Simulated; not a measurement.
**C6H4: one molecule under many settings**

How do the results and run time of C6H4 respond when the settings are drawn wide?

Method: the settings change from run to run; program: unnamed code, Gaussian basis.

## (1) The geometry

An earlier PBE0-D4 in a triple-zeta def2 set relaxation fixed the geometry.

SMILES `c1ccccc#1`, 10 atoms, charge 0, spin multiplicity 1.

Atoms are counted from 1 here; the program's logs count them from 0.

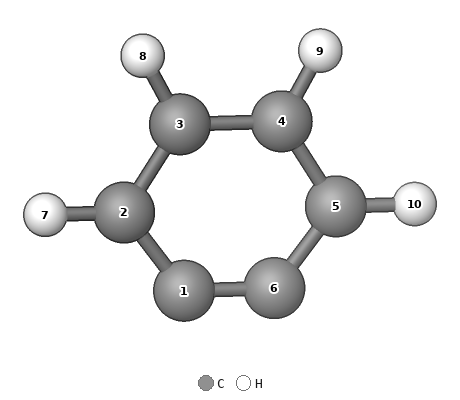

The structure; carbon grey, hydrogen white; atoms are numbered from 1 in the order of the file.

## (2) B2PLYP/def2-TZVPD

Options: charge -1, multiplicity 2, atoms shaken by 0.08 Å, density fitting with def2-universal-jkfit, finite nuclei.

in.yaml reads:

```yaml
crystal:
  periodic: [false, false, false]
  atoms:
    - {symbol: C, position_ang: [0.262116, -0.261345, -1.718653]}
    - {symbol: C, position_ang: [0.186999, -1.401343, -0.795171]}
    - {symbol: C, position_ang: [-0.087791, -0.812343, 0.490196]}
    - {symbol: C, position_ang: [-0.139250, 0.571327, 0.958398]}
    - {symbol: C, position_ang: [-0.108418, 1.588689, -0.081319]}
    - {symbol: C, position_ang: [0.066712, 0.950090, -1.223208]}
    - {symbol: H, position_ang: [0.292244, -2.303600, -1.031181]}
    - {symbol: H, position_ang: [-0.026551, -1.683844, 1.282813]}
    - {symbol: H, position_ang: [-0.385540, 0.930668, 1.923236]}
    - {symbol: H, position_ang: [-0.172260, 2.553333, 0.260700]}
basis:
  gaussian: {orbitals: def2-TZVPD, fitting: {mean_field: def2-universal-jkfit}, nuclear_model: gaussian}
total_charge: -1
magnetization: {spin_polarized: true, initial_magnetization: 1}
hamiltonian: {xc: {name: B2PLYP}}
output: {forces: true}
```

Run with:

```console
$ dft run in.yaml --threads 4 --pin off --events-out ev --progress --plain --max-ram 10444MiB
```

Log:

```text
Functional definition: B2PLYP
  name "B2PLYP"
  cite "Grimme, J. Chem. Phys. 124, 034108 (2006) doi:10.1063/1.2148954"
  cite "Becke, Phys. Rev. A 38, 3098 (1988) doi:10.1103/PhysRevA.38.3098"
  cite "Lee, Yang & Parr, Phys. Rev. B 37, 785 (1988) doi:10.1103/PhysRevB.37.785"
  parameter a = 0.53
  parameter c = 0.27
  exchange = (1 - a)*b88_x + a*exact_x
  correlation = (1 - c)*lyp_c + c*(mp2_os + mp2_ss)
522 factors; integrals over basis functions are off by at most 4.3e-1 eV
mean field evaluation 1: about -6266.3691 eV, gradient 2.5e1 eV
mean field evaluation 2: about -6266.3695 eV, gradient 2.5e1 eV
mean field evaluation 4: about -6269.7231 eV, gradient 6.4e0 eV
mean field evaluation 8: about -6269.9784 eV, gradient 2.4e-1 eV
mean field evaluation 16: about -6269.9804 eV, gradient 8.8e-3 eV
mean field evaluation 32: about -6269.9805 eV, gradient 9.2e-6 eV
mean field -6269.98045673 eV, -230.4175318396 hartree, gradient 9.2e-6 eV, S^2 0.766907; 5 other end points of the search recorded, 0 dependent functions left out
6 core orbitals not correlated: weight in the atoms' cores, before any rotation towards them, 1.000 or more for the frozen orbitals, at most 0.000 for the correlated occupied ones
reference -6269.98063368 eV, -230.4175383423 hartree; 15, 14 occupied and 237, 238 virtual orbitals, 522 factors
second order -31.75735253 eV of doubles, -0.00000000 eV of singles
the calculation of the forces begins
Total energy: -6278.55511887 eV, -230.7326448608 hartree
Atom 0 at     0.262116    -0.261345    -1.718653 Å, force     0.069489    -2.411621     0.027650 eV/Å
Atom 1 at     0.186999    -1.401343    -0.795171 Å, force    -1.446775    12.640380     2.064551 eV/Å
Atom 2 at    -0.087791    -0.812343     0.490196 Å, force     0.989825    -2.895071     2.986270 eV/Å
Atom 3 at    -0.139250     0.571327     0.958398 Å, force    -0.316763    -1.164172    -3.116122 eV/Å
Atom 4 at    -0.108418     1.588689    -0.081319 Å, force     0.174100    -4.530820     3.165871 eV/Å
Atom 5 at     0.066712     0.950090    -1.223208 Å, force     0.519023     1.838576    -4.457762 eV/Å
Atom 6 at     0.292244    -2.303600    -1.031181 Å, force     0.794931    -7.505922    -1.506514 eV/Å
Atom 7 at    -0.026551    -1.683844     1.282813 Å, force    -0.530243     1.893382    -0.610834 eV/Å
Atom 8 at    -0.385540     0.930668     1.923236 Å, force    -0.031592    -0.512110     1.435260 eV/Å
Atom 9 at    -0.172260     2.553333     0.260700 Å, force    -0.221997     2.647377     0.011631 eV/Å
Dipole moment:    -0.128438    -0.104829     0.990200 e Å
```

Wall time 33 s (4 threads of Arm Neoverse V1, shared host); peak memory 1.1 GiB.

Largest force 12.889 eV/Å, ⟨S²⟩ 0.767.

## (3) SPW92/def2-SVP

Set apart from the defaults: density fitting with cc-pVTZ-jkfit, finite nuclei.

in.yaml reads:

```yaml
crystal:
  periodic: [false, false, false]
  atoms:
    - {symbol: C, position_ang: [0.235966, -0.225935, -1.624608]}
    - {symbol: C, position_ang: [0.190375, -1.300488, -0.768122]}
    - {symbol: C, position_ang: [-0.017917, -0.855850, 0.546963]}
    - {symbol: C, position_ang: [-0.151622, 0.496574, 0.873147]}
    - {symbol: C, position_ang: [-0.088098, 1.517206, -0.088522]}
    - {symbol: C, position_ang: [0.117317, 0.974705, -1.335049]}
    - {symbol: H, position_ang: [0.293811, -2.347744, -1.020344]}
    - {symbol: H, position_ang: [-0.077172, -1.593410, 1.340984]}
    - {symbol: H, position_ang: [-0.311079, 0.770654, 1.911139]}
    - {symbol: H, position_ang: [-0.191591, 2.564287, 0.164402]}
basis:
  gaussian: {orbitals: def2-SVP, fitting: {mean_field: cc-pVTZ-jkfit}, nuclear_model: gaussian}
hamiltonian: {xc: {name: SPW92}}
```

The command is unchanged.

Log:

```text
Functional definition: SPW92
  name "SPW92"
  cite "Dirac, Proc. Camb. Phil. Soc. 26, 376 (1930) doi:10.1017/S0305004100016108"
  cite "Slater, Phys. Rev. 81, 385 (1951) doi:10.1103/PhysRev.81.385"
  cite "Perdew & Wang, Phys. Rev. B 45, 13244 (1992) doi:10.1103/PhysRevB.45.13244"
  exchange = slater_x
  correlation = pw_c
594 factors; integrals over basis functions are off by at most 1.7e-1 eV
mean field evaluation 1: about -6210.8414 eV, gradient 5.9e1 eV
mean field evaluation 2: about -6203.1486 eV, gradient 8.3e1 eV
mean field evaluation 4: about -6220.6756 eV, gradient 9.1e0 eV
mean field evaluation 8: about -6220.9221 eV, gradient 9.6e-2 eV
mean field -6220.92208195 eV, -228.6146698191 hartree, gradient 7.8e-5 eV, S^2 0.000000; 0 other end points of the search recorded, 0 dependent functions left out
reference -6220.92210655 eV, -228.6146707233 hartree; 20, 20 occupied and 84, 84 virtual orbitals, 594 factors
Total energy: -6220.92210655 eV, -228.6146707233 hartree
```

Wall time 0.4 s (4 threads of Arm Neoverse V1, shared host).

## (4) PBE0/def2-mTZVP

This run has charge -1, multiplicity 2, atoms shaken by 0.08 Å.

in.yaml reads:

```yaml
crystal:
  periodic: [false, false, false]
  atoms:
    - {symbol: C, position_ang: [0.308922, -0.236036, -1.578129]}
    - {symbol: C, position_ang: [0.123678, -1.403091, -0.886466]}
    - {symbol: C, position_ang: [0.014130, -0.858482, 0.508647]}
    - {symbol: C, position_ang: [-0.175164, 0.489060, 0.954807]}
    - {symbol: C, position_ang: [-0.082121, 1.584917, -0.187305]}
    - {symbol: C, position_ang: [0.017778, 0.965843, -1.295996]}
    - {symbol: H, position_ang: [0.280078, -2.461976, -1.011696]}
    - {symbol: H, position_ang: [-0.077026, -1.640233, 1.449770]}
    - {symbol: H, position_ang: [-0.343464, 0.722166, 1.956326]}
    - {symbol: H, position_ang: [-0.074166, 2.611516, 0.061445]}
basis:
  gaussian: {orbitals: def2-mTZVP}
total_charge: -1
magnetization: {spin_polarized: true, initial_magnetization: 1}
hamiltonian: {xc: {name: PBE0}}
output: {forces: true}
```

Same command.

Log:

```text
Functional definition: PBE0
  name "PBE0"
  cite "Adamo & Barone, J. Chem. Phys. 110, 6158 (1999) doi:10.1063/1.478522"
  cite "Perdew, Burke & Ernzerhof, Phys. Rev. Lett. 77, 3865 (1996) doi:10.1103/PhysRevLett.77.3865"
  parent pbe
  parameter a = 0.25
  parameter kappa = 0.804
  parameter beta = 0.06672455060314922
  exchange = (1 - a)*pbe_x(kappa = kappa, mu = beta*pi^2/3) + a*exact_x
  correlation = pbe_c(beta = beta)
1197 factors; integrals over basis functions are off by at most 1.2e-3 eV
mean field evaluation 1: about -6270.1570 eV, gradient 3.2e1 eV
mean field evaluation 2: about -6251.3987 eV, gradient 6.0e1 eV
mean field evaluation 4: about -6275.5653 eV, gradient 5.3e0 eV
mean field evaluation 8: about -6275.7100 eV, gradient 3.5e-1 eV
mean field evaluation 16: about -6275.7144 eV, gradient 7.9e-3 eV
mean field evaluation 32: about -6275.5304 eV, gradient 7.5e-1 eV
mean field -6275.71441158 eV, -230.6282507935 hartree, gradient 2.1e-5 eV, S^2 0.757107; 2 other end points of the search recorded, 0 dependent functions left out
the calculation of the forces begins
reference -6275.71443977 eV, -230.6282518295 hartree; 21, 20 occupied and 105, 106 virtual orbitals, 1197 factors
Total energy: -6275.71443977 eV, -230.6282518295 hartree
Atom 0 at     0.308922    -0.236036    -1.578129 Å, force     0.945390    -4.545026    -3.476271 eV/Å
Atom 1 at     0.123678    -1.403091    -0.886466 Å, force    -0.150365     3.243571     4.158096 eV/Å
Atom 2 at     0.014130    -0.858482     0.508647 Å, force    -1.734405    -1.473972     2.744337 eV/Å
Atom 3 at    -0.175164     0.489060     0.954807 Å, force     1.426523    -0.427621    -4.971899 eV/Å
Atom 4 at    -0.082121     1.584917    -0.187305 Å, force    -0.487706    -2.013478     6.905604 eV/Å
Atom 5 at     0.017778     0.965843    -1.295996 Å, force     0.034083     2.405342    -4.691171 eV/Å
Atom 6 at     0.280078    -2.461976    -1.011696 Å, force     0.323370    -0.121000    -0.562421 eV/Å
Atom 7 at    -0.077026    -1.640233     1.449770 Å, force     0.181750     1.452401    -2.091010 eV/Å
Atom 8 at    -0.343464     0.722166     1.956326 Å, force    -0.000533     0.257305     1.801997 eV/Å
Atom 9 at    -0.074166     2.611516     0.061445 Å, force    -0.538107     1.222479     0.182738 eV/Å
Dipole moment:    -0.086145    -0.138629     0.698458 e Å
```

It took 4.2 s on 4 threads of Arm Neoverse V1, shared host; peak memory 0.35 GiB.

Largest force 7.210 eV/Å, ⟨S²⟩ 0.757.

## (5) SPW92/aug-cc-pVDZ

Options: unrestricted orbitals, finite nuclei.

in.yaml reads:

```yaml
crystal:
  periodic: [false, false, false]
  atoms:
    - {symbol: C, position_ang: [0.235966, -0.225935, -1.624608]}
    - {symbol: C, position_ang: [0.190375, -1.300488, -0.768122]}
    - {symbol: C, position_ang: [-0.017917, -0.855850, 0.546963]}
    - {symbol: C, position_ang: [-0.151622, 0.496574, 0.873147]}
    - {symbol: C, position_ang: [-0.088098, 1.517206, -0.088522]}
    - {symbol: C, position_ang: [0.117317, 0.974705, -1.335049]}
    - {symbol: H, position_ang: [0.293811, -2.347744, -1.020344]}
    - {symbol: H, position_ang: [-0.077172, -1.593410, 1.340984]}
    - {symbol: H, position_ang: [-0.311079, 0.770654, 1.911139]}
    - {symbol: H, position_ang: [-0.191591, 2.564287, 0.164402]}
basis:
  gaussian: {orbitals: aug-cc-pVDZ, nuclear_model: gaussian}
magnetization: {spin_polarized: true, initial_magnetization: 0}
hamiltonian: {xc: {name: SPW92}}
output: {forces: true}
```

The command is unchanged.

Log:

```text
Functional definition: SPW92
  name "SPW92"
  cite "Dirac, Proc. Camb. Phil. Soc. 26, 376 (1930) doi:10.1017/S0305004100016108"
  cite "Slater, Phys. Rev. 81, 385 (1951) doi:10.1103/PhysRev.81.385"
  cite "Perdew & Wang, Phys. Rev. B 45, 13244 (1992) doi:10.1103/PhysRevB.45.13244"
  exchange = slater_x
  correlation = pw_c
1612 factors; their error is unknown
mean field evaluation 1: about -6210.3225 eV, gradient 5.2e1 eV
mean field evaluation 2: about -6179.9182 eV, gradient 9.3e1 eV
mean field evaluation 4: about -6225.2763 eV, gradient 9.9e0 eV
mean field evaluation 8: about -6225.8463 eV, gradient 2.0e-1 eV
mean field evaluation 16: about -6225.7967 eV, gradient 3.6e-4 eV
mean field -6225.79672723 eV, -228.7938097290 hartree, gradient 9.2e-6 eV, S^2 0.000000; 0 other end points of the search recorded, 0 dependent functions left out
the calculation of the forces begins
reference -6225.79681510 eV, -228.7938129583 hartree; 20, 20 occupied and 154, 154 virtual orbitals, 1612 factors
Total energy: -6225.79681510 eV, -228.7938129583 hartree
Atom 0 at     0.235966    -0.225935    -1.624608 Å, force     0.166336    -1.290088    -0.596289 eV/Å
Atom 1 at     0.190375    -1.300488    -0.768122 Å, force    -0.014772     0.219890     0.001365 eV/Å
Atom 2 at    -0.017917    -0.855850     0.546963 Å, force     0.000300     0.318013    -0.156729 eV/Å
Atom 3 at    -0.151622     0.496574     0.873147 Å, force     0.052264    -0.206710    -0.283268 eV/Å
Atom 4 at    -0.088098     1.517206    -0.088522 Å, force     0.026225    -0.195234    -0.098908 eV/Å
Atom 5 at     0.117317     0.974705    -1.335049 Å, force    -0.102091     1.425993     0.059050 eV/Å
Atom 6 at     0.293811    -2.347744    -1.020344 Å, force     0.059728    -0.626420    -0.134205 eV/Å
Atom 7 at    -0.077172    -1.593410     1.340984 Å, force    -0.032682    -0.433036     0.448819 eV/Å
Atom 8 at    -0.311079     0.770654     1.911139 Å, force    -0.091790     0.169198     0.594142 eV/Å
Atom 9 at    -0.191591     2.564287     0.164402 Å, force    -0.063519     0.618393     0.166023 eV/Å
Dipole moment:    -0.040936    -0.086785     0.342946 e Å
```

It took 2.4 s on 4 threads of Arm Neoverse V1, shared host; peak memory 0.26 GiB.

Largest force 1.431 eV/Å, dipole 1.71 D, ⟨S²⟩ 0.000.

## (6) PBE/def2-TZVPP

This run has charge +1, multiplicity 2, restricted open-shell orbitals, D4 dispersion.

in.yaml, as its differences from that of step 5:

```diff
@@ -14,5 +14,6 @@
 basis:
-  gaussian: {orbitals: aug-cc-pVDZ, nuclear_model: gaussian}
-magnetization: {spin_polarized: true, initial_magnetization: 0}
-hamiltonian: {xc: {name: SPW92}}
+  gaussian: {orbitals: def2-TZVPP}
+total_charge: 1
+magnetization: {spin_polarized: false, initial_magnetization: 1}
+hamiltonian: {xc: {name: PBE}, dispersion: d4}
 output: {forces: true}
```

Same command.

Log:

```text
Functional definition: PBE
  name "PBE"
  cite "Perdew, Burke & Ernzerhof, Phys. Rev. Lett. 77, 3865 (1996) doi:10.1103/PhysRevLett.77.3865"
  parent pbe
  parameter kappa = 0.804
  parameter beta = 0.06672455060314922
  exchange = pbe_x(kappa = kappa, mu = beta*pi^2/3)
  correlation = pbe_c(beta = beta)
1316 factors; their error is unknown
mean field evaluation 1: about -6249.4782 eV, gradient 8.5e1 eV
mean field evaluation 2: about -6184.2375 eV, gradient 1.6e2 eV
mean field evaluation 4: about -6266.6582 eV, gradient 2.2e1 eV
mean field evaluation 8: about -6267.5816 eV, gradient 1.3e1 eV
mean field evaluation 16: about -6268.0134 eV, gradient 6.2e-1 eV
mean field evaluation 32: about -6268.0298 eV, gradient 2.2e-5 eV
mean field evaluation 64: about -6267.9770 eV, gradient 3.4e0 eV
mean field evaluation 96: about -6268.0297 eV, gradient 7.9e-4 eV
mean field evaluation 128: about -6246.4121 eV, gradient 8.3e1 eV
mean field evaluation 160: about -6268.0164 eV, gradient 2.6e-1 eV
mean field -6268.02979811 eV, -230.3458464574 hartree, gradient 9.0e-6 eV, S^2 0.750000; 8 other end points of the search recorded, 0 dependent functions left out
the calculation of the forces begins
reference -6268.02983639 eV, -230.3458478640 hartree; 20, 19 occupied and 222, 223 virtual orbitals, 1316 factors
Total energy: -6268.25313749 eV, -230.3540540280 hartree
Atom 0 at     0.235966    -0.225935    -1.624608 Å, force     0.965083    -3.140981    -0.455343 eV/Å
Atom 1 at     0.190375    -1.300488    -0.768122 Å, force     0.558380     0.000741    -1.000784 eV/Å
Atom 2 at    -0.017917    -0.855850     0.546963 Å, force     0.459101     0.493433     0.819205 eV/Å
Atom 3 at    -0.151622     0.496574     0.873147 Å, force    -0.539321    -0.265704     0.123845 eV/Å
Atom 4 at    -0.088098     1.517206    -0.088522 Å, force    -0.150606     0.224592    -0.015362 eV/Å
Atom 5 at     0.117317     0.974705    -1.335049 Å, force    -1.094396     2.745669     0.420532 eV/Å
Atom 6 at     0.293811    -2.347744    -1.020344 Å, force    -0.463203    -0.378695    -0.226303 eV/Å
Atom 7 at    -0.077172    -1.593410     1.340984 Å, force    -0.100954    -0.265194     0.076244 eV/Å
Atom 8 at    -0.311079     0.770654     1.911139 Å, force    -0.045564     0.179324     0.182642 eV/Å
Atom 9 at    -0.191591     2.564287     0.164402 Å, force     0.411481     0.406814     0.075325 eV/Å
Dipole moment:     0.020773    -0.028421     0.035484 e Å
```

Wall time 61 s (4 threads of Arm Neoverse V1, shared host); peak memory 0.87 GiB.

Largest force 3.317 eV/Å.

## (7) BHLYP/def2-TZVP

Options: D4 dispersion.

in.yaml, as its differences from that of step 6:

```diff
@@ -14,6 +14,4 @@
 basis:
-  gaussian: {orbitals: def2-TZVPP}
-total_charge: 1
-magnetization: {spin_polarized: false, initial_magnetization: 1}
-hamiltonian: {xc: {name: PBE}, dispersion: d4}
+  gaussian: {orbitals: def2-TZVP}
+hamiltonian: {xc: {name: BHLYP}, dispersion: d4}
 output: {forces: true}
```

Same command.

Log:

```text
Functional definition: BHLYP
  name "BHLYP"
  cite "Becke, J. Chem. Phys. 98, 1372 (1993) doi:10.1063/1.464304"
  cite "Becke, Phys. Rev. A 38, 3098 (1988) doi:10.1103/PhysRevA.38.3098"
  cite "Lee, Yang & Parr, Phys. Rev. B 37, 785 (1988) doi:10.1103/PhysRevB.37.785"
  parameter a = 0.5
  exchange = (1 - a)*b88_x + a*exact_x
  correlation = lyp_c
1502 factors; their error is unknown
mean field evaluation 1: about -6275.7515 eV, gradient 4.9e1 eV
mean field evaluation 2: about -6277.5013 eV, gradient 4.1e1 eV
mean field evaluation 4: about -6281.4849 eV, gradient 1.8e0 eV
mean field evaluation 8: about -6281.5381 eV, gradient 6.6e-2 eV
mean field evaluation 16: about -6281.5382 eV, gradient 2.7e-5 eV
mean field -6281.53815537 eV, -230.8422694304 hartree, gradient 2.7e-5 eV, S^2 0.000000; 0 other end points of the search recorded, 0 dependent functions left out
the calculation of the forces begins
reference -6281.53832587 eV, -230.8422756962 hartree; 20, 20 occupied and 190, 190 virtual orbitals, 1502 factors
Total energy: -6281.83086762 eV, -230.8530264070 hartree
Atom 0 at     0.235966    -0.225935    -1.624608 Å, force    -0.114905     0.900590     0.408139 eV/Å
Atom 1 at     0.190375    -1.300488    -0.768122 Å, force    -0.018864     0.032162     0.122264 eV/Å
Atom 2 at    -0.017917    -0.855850     0.546963 Å, force     0.015957    -0.164979    -0.036840 eV/Å
Atom 3 at    -0.151622     0.496574     0.873147 Å, force    -0.016579     0.163560     0.042405 eV/Å
Atom 4 at    -0.088098     1.517206    -0.088522 Å, force    -0.007099    -0.086757     0.093446 eV/Å
Atom 5 at     0.117317     0.974705    -1.335049 Å, force     0.072053    -0.991713    -0.047980 eV/Å
Atom 6 at     0.293811    -2.347744    -1.020344 Å, force    -0.032840     0.347949     0.073564 eV/Å
Atom 7 at    -0.077172    -1.593410     1.340984 Å, force     0.016793     0.237404    -0.240886 eV/Å
Atom 8 at    -0.311079     0.770654     1.911139 Å, force     0.050334    -0.095228    -0.321012 eV/Å
Atom 9 at    -0.191591     2.564287     0.164402 Å, force     0.035151    -0.342987    -0.093100 eV/Å
Dipole moment:    -0.040971    -0.086866     0.343249 e Å
```

Run time: 3.5 s. Hardware: 4 threads of Arm Neoverse V1, shared host; peak memory 0.55 GiB.

Largest force 0.995 eV/Å, dipole 1.71 D.

## (8) CCSD(T)/def2-TZVP

This run has charge +1, multiplicity 2, relativity set to scalar, the search for lower states set to off.

in.yaml, as its differences from that of step 7:

```diff
@@ -15,3 +15,6 @@
   gaussian: {orbitals: def2-TZVP}
-hamiltonian: {xc: {name: BHLYP}, dispersion: d4}
-output: {forces: true}
+total_charge: 1
+magnetization: {spin_polarized: true, initial_magnetization: 1}
+hamiltonian: {xc: {name: HF}, pseudopotentials: {relativity: scalar}}
+correlation: {method: ccsd_t}
+scf: {lower_state_search: off}
```

Launched as before.

Log:

```text
Functional definition: HF
  name "HF"
  cite "Fock, Z. Phys. 61, 126 (1930) doi:10.1007/BF01340294"
  parent pbe
  exchange = exact_x
  correlation = 0
these checks for a lower state are left out or cut short: stability, starts, cluster_reference, orbital_swaps, neighbouring_geometries, increment
1390 factors; integrals over basis functions are off by at most 1.1e-3 eV
mean field evaluation 1: about -6232.3451 eV, gradient 3.1e1 eV
mean field evaluation 2: about -6232.3534 eV, gradient 3.1e1 eV
mean field evaluation 4: about -6237.8529 eV, gradient 4.4e0 eV
mean field evaluation 8: about -6238.0753 eV, gradient 2.4e-1 eV
mean field evaluation 16: about -6238.0768 eV, gradient 5.7e-3 eV
mean field evaluation 32: about -6238.1467 eV, gradient 3.2e-2 eV
mean field evaluation 64: about -6238.8542 eV, gradient 4.7e-1 eV
mean field -6238.86865073 eV, -229.2741940573 hartree, gradient 1.5e-6 eV, S^2 1.591652; 0 other end points of the search recorded, 0 dependent functions left out
6 core orbitals not correlated: weight in the atoms' cores, before any rotation towards them, 1.000 or more for the frozen orbitals, at most 0.000 for the correlated occupied ones
reference -6238.86865073 eV, -229.2741940573 hartree; 14, 13 occupied and 190, 191 virtual orbitals, 1390 factors
second order -21.84989950 eV of doubles, -0.00000000 eV of singles
cycle   1  -22.19490820 eV  change   -3.5e-1 eV  update   1.4e-1
cycle   2  -22.95278349 eV  change   -7.6e-1 eV  update   5.9e-2
cycle   3  -23.25745822 eV  change   -3.0e-1 eV  update   4.9e-2
cycle   4  -23.34058793 eV  change   -8.3e-2 eV  update   3.2e-2
cycle   5  -23.42288761 eV  change   -8.2e-2 eV  update   2.2e-2
cycle   6  -23.50747762 eV  change   -8.5e-2 eV  update   1.4e-2
cycle   7  -23.53344073 eV  change   -2.6e-2 eV  update   5.5e-3
cycle   8  -23.54187210 eV  change   -8.4e-3 eV  update   2.1e-3
cycle   9  -23.54310260 eV  change   -1.2e-3 eV  update   1.1e-3
cycle  10  -23.54268494 eV  change    4.2e-4 eV  update   7.5e-4
cycle  11  -23.54288895 eV  change   -2.0e-4 eV  update   7.4e-4
cycle  12  -23.54340309 eV  change   -5.1e-4 eV  update   6.8e-4
cycle  13  -23.54349892 eV  change   -9.6e-5 eV  update   6.3e-4
cycle  14  -23.54343660 eV  change    6.2e-5 eV  update   5.5e-4
cycle  15  -23.54303181 eV  change    4.0e-4 eV  update   4.1e-4
cycle  16  -23.54323297 eV  change   -2.0e-4 eV  update   2.7e-4
cycle  17  -23.54380140 eV  change   -5.7e-4 eV  update   1.3e-4
cycle  18  -23.54404041 eV  change   -2.4e-4 eV  update   7.3e-5
cycle  19  -23.54400867 eV  change    3.2e-5 eV  update   3.3e-5
cycle  20  -23.54395170 eV  change    5.7e-5 eV  update   2.3e-5
cycle  21  -23.54389373 eV  change    5.8e-5 eV  update   8.6e-6
cycle  22  -23.54388317 eV  change    1.1e-5 eV  update   3.9e-6
perturbative correction -1.40412044 eV, -0.0516004743 hartree
Total energy: -6263.81665434 eV, -230.1910162795 hartree
Relativity: scalar
Checks for a lower state left out: stability, starts, cluster_reference, orbital_swaps, neighbouring_geometries, increment
```

It took 6.7 min on 4 threads of Arm Neoverse V1, shared host; peak memory 8.4 GiB.

⟨S²⟩ 1.592, T1 0.057 (high: a single determinant is a poor start). The spin excess of 0.84 shows a contaminated determinant.

(Continued in part 2 of 2.)
